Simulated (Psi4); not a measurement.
# CHCl3 (chloroform) at B3LYP/6-31G(d) (spherical functions)

What is the vertical singlet–triplet gap of CHCl3 (chloroform) at B3LYP/6-31G* (spherical functions)? 

Program for the calculation: Psi4 1.11.

3 further runs of the same task are left out: 1 that didn't finish, 2 set aside as unsound or not needed.

**Experimental background.**

From NIST CCCBDB, for the gas: dipole moment 1.01 D.

The results are compared with them further down.

### 1 The system as given

The species is CHCl3 (5 atoms), meant as a singlet with charge 0. As SMILES, `ClC(Cl)Cl`. Geometry: relaxed at PBE0-D4/def2-TZVP.

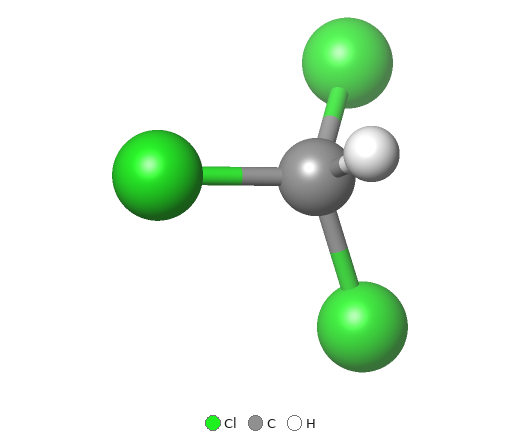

Viewed from a chosen angle; chlorine green, carbon grey, hydrogen white.

### 2 A single-point energy at B3LYP/6-31G(d) (spherical functions)

File input.dat:

```
memory 2200 MB

molecule geom {
  0 1
  Cl    -0.671480     0.393200     1.545220
  C      0.050100     0.086910    -0.029470
  Cl     1.233860    -1.211460     0.056410
  Cl    -1.182490    -0.256800    -1.236530
  H      0.570000     0.988150    -0.335650
  symmetry c1
  no_reorient
  no_com
}

set globals {
  basis 6-31G*
  reference rks
  puream true
  e_convergence 1e-09
  d_convergence 1e-08
  scf_type pk
  dft_radial_points 99
  dft_spherical_points 590
}

E, wfn = energy('b3lyp', return_wfn=True)
oeprop(wfn, 'LOWDIN_CHARGES', 'WIBERG_LOWDIN_INDICES', 'DIPOLE')
print_variables()
```

Command:

```bash
$ psi4 -n 1 input.dat output.dat
```

output.dat:

```text
[...]
  Running in c1 symmetry.
[...]
  Nuclear repulsion =  264.654464523761646
[...]
  Multiplicity = 1
[...]
  Nalpha       = 29
  Nbeta        = 29
[...]
    Number of basis functions: 70
[...]
   @RKS iter   1: -1419.23913753237775    4.62858e-02   3.03176e-03 ADIIS/DIIS
[...]
   @RKS iter   9: -1419.26710878061635   -2.91038e-11   4.89160e-09 DIIS
[...]
    Orbital Energies [Eh]
    ---------------------
    Doubly Occupied:
       1A   -101.553144     2A   -101.553133     3A   -101.553112
       4A    -10.364182     5A     -9.486649     6A     -9.486638
       7A     -9.486578     8A     -7.250396     9A     -7.250366
      10A     -7.250358    11A     -7.239441    12A     -7.239427
      13A     -7.239424    14A     -7.239316    15A     -7.239304
      16A     -7.239298    17A     -0.960442    18A     -0.851228
      19A     -0.851212    20A     -0.659248    21A     -0.520826
      22A     -0.485924    23A     -0.485916    24A     -0.360956
      25A     -0.360955    26A     -0.332655    27A     -0.332648
      28A     -0.329722    29A     -0.313680
[...]
  @RKS Final Energy: -1419.26710878061635
   => Energetics <=
    Nuclear Repulsion Energy =            264.6544645237616464
    One-Electron Energy =               -2484.9177099724074651
    Two-Electron Energy =                 873.9821305108893057
    DFT Exchange-Correlation Energy =     -72.9859938428599406
    Empirical Dispersion Energy =           0.0000000000000000
    VV10 Nonlocal Energy =                  0.0000000000000000
    Total Energy =                      -1419.2671087806161268
[...]
 Multipole Moments:
 ------------------------------------------------------------------------------------
     Multipole            Electronic (a.u.)      Nuclear  (a.u.)        Total (a.u.)
 ------------------------------------------------------------------------------------
 L = 1.  Multiply by 2.5417464519 to convert [e a0] to [Debye]
 Dipole X            :         18.5119357          -18.2760516            0.2358841
 Dipole Y            :         32.0930276          -31.6839230            0.4091045
 Dipole Z            :        -10.8993198           10.7605352           -0.1387846
 Magnitude           :                                                    0.4922083
[...]
```

Wall time 5.1 s (1 thread of Intel Xeon 6975P-C (Granite Rapids), shared host); peak memory 0.7 GiB.

### 3 The triplet: energy and gradient at UB3LYP/6-31G(d) (spherical functions)

File chcl3.py:

```python
import psi4

psi4.set_memory('2200 MB')
psi4.set_num_threads(1)
psi4.core.set_output_file('chcl3.out', False)

m = psi4.geometry("""
0 3
Cl    -1.26891330     0.74304031     2.92004260
C      0.09467528     0.16423610    -0.05569023
Cl     2.33165748    -2.28932761     0.10659945
Cl    -2.23458225    -0.48528167    -2.33670304
H      1.07714389     1.86733287    -0.63428657
units au
symmetry c1
""")

psi4.set_options({
    'basis': '6-31G*',
    'reference': 'uks',
    'puream': True,
    'e_convergence': 1e-09,
    'd_convergence': 1e-08,
    'scf_type': 'pk',
    'dft_radial_points': 99,
    'dft_spherical_points': 590,
    'maxiter': 100,
})

result, w = psi4.gradient('b3lyp', molecule=m, return_wfn=True)
print('gradient / Eh bohr^-1')
print(result.np.round(6))
print(f'energy = {w.energy():.10f} Eh')
for k, v in sorted(psi4.core.scalar_variables().items()):
    print(f'{k:45s} {v:18.10f}')
```

Command:

```bash
$ python chcl3.py
```

chcl3.out (excerpt; [...] marks lines left out):

```text
[...]
  Running in c1 symmetry.
[...]
  Nuclear repulsion =  264.654464630443954
[...]
  Multiplicity = 3
[...]
  Nalpha       = 30
  Nbeta        = 28
[...]
    Number of basis functions: 70
[...]
   @UKS iter   1: -1419.00108033716515    2.84343e-01   4.04037e-03 DIIS/ADIIS
[...]
   @UKS iter  16: -1419.04717816818265   -4.13820e-11   8.25354e-09 DIIS
[...]
   @S^2 Observed:                2.003986406E+00
[...]
  @UKS Final Energy: -1419.04717816818265
   => Energetics <=
    Nuclear Repulsion Energy =            264.6544646304439539
    One-Electron Energy =               -2484.3428880997903434
    Two-Electron Energy =                 873.6265235786705716
    DFT Exchange-Correlation Energy =     -72.9852782775068931
    Empirical Dispersion Energy =           0.0000000000000000
    VV10 Nonlocal Energy =                  0.0000000000000000
    Total Energy =                      -1419.0471781681826542
[...]
 Multipole Moments:
 ------------------------------------------------------------------------------------
     Multipole            Electronic (a.u.)      Nuclear  (a.u.)        Total (a.u.)
 ------------------------------------------------------------------------------------
 L = 1.  Multiply by 2.5417464519 to convert [e a0] to [Debye]
 Dipole X            :         -0.5603554            0.7874166            0.2270613
 Dipole Y            :         -0.9714465            1.3650882            0.3936417
 Dipole Z            :          0.3299396           -0.4636501           -0.1337106
 Magnitude           :                                                    0.4736973
[...]
  -Total Gradient:
     Atom            X                  Y                   Z
    ------   -----------------  -----------------  -----------------
       1        0.029168280893    -0.018191095140    -0.067943473459
       2       -0.021518670283    -0.037400385703     0.012610170116
       3       -0.055022898253     0.052744296155    -0.002212847010
       4        0.051798535062     0.010535729878     0.054945077436
       5       -0.004427174066    -0.007685785515     0.002599789691
[...]
```

Standard output:

```text
gradient / Eh bohr^-1
[[ 0.029168 -0.018191 -0.067943]
 [-0.021519 -0.0374    0.01261 ]
 [-0.055023  0.052744 -0.002213]
 [ 0.051799  0.010536  0.054945]
 [-0.004427 -0.007686  0.0026  ]]
energy = -1419.0471781682 Eh
CURRENT ENERGY                                  -1419.0471781682
CURRENT REFERENCE ENERGY                        -1419.0471781682
DD SOLVATION ENERGY                                 0.0000000000
DFT FUNCTIONAL TOTAL ENERGY                     -1419.0471781682
DFT TOTAL ENERGY                                -1419.0471781682
DFT VV10 ENERGY                                     0.0000000000
DFT XC ENERGY                                     -72.9852782775
GRID ELECTRONS ALPHA                               29.9999999923
GRID ELECTRONS BETA                                27.9999999893
GRID ELECTRONS TOTAL                               57.9999999816
NUCLEAR REPULSION ENERGY                          264.6544646304
ONE-ELECTRON ENERGY                             -2484.3428880998
PCM POLARIZATION ENERGY                             0.0000000000
PE ENERGY                                           0.0000000000
SCF ITERATION ENERGY                            -1419.0471781682
SCF ITERATIONS                                     16.0000000000
SCF TOTAL ENERGY                                -1419.0471781682
TWO-ELECTRON ENERGY                               873.6265235787
XC GRID RADIAL POINTS                              99.0000000000
XC GRID SPHERICAL POINTS                          590.0000000000
XC GRID TOTAL POINTS                           266390.0000000000
```

Run time: 13 s. Hardware: 1 thread of Intel Xeon 6975P-C (Granite Rapids), shared host; peak memory 0.71 GiB.

### 4 Outcome

At B3LYP/6-31G* (spherical functions):

| quantity | value |
| --- | --- |
| singlet: total energy | -1419.26711 Eh |
| singlet: dipole moment | 1.25 D |
| singlet: HOMO energy | -8.54 eV |
| singlet: LUMO energy | -1.00 eV |
| singlet: HOMO–LUMO gap | 7.53 eV |
| triplet: total energy | -1419.04718 Eh |
| triplet: dipole moment | 1.20 D |
| triplet: HOMO energy (highest over α and β) | -2.66 eV |
| triplet: ⟨S²⟩ | 2.004 |
| triplet: largest force on an atom | 3.921 eV/Å |
| vertical energy of the triplet above the singlet | 5.985 eV |

**Reading.** At this shape the triplet lies 5.98 eV (138 kcal/mol) above the singlet. At B3LYP/6-31G*: Experiment gives 1.01 D for the dipole moment (NIST CCCBDB), so the computed value is 0.24 D (24 %) too high.
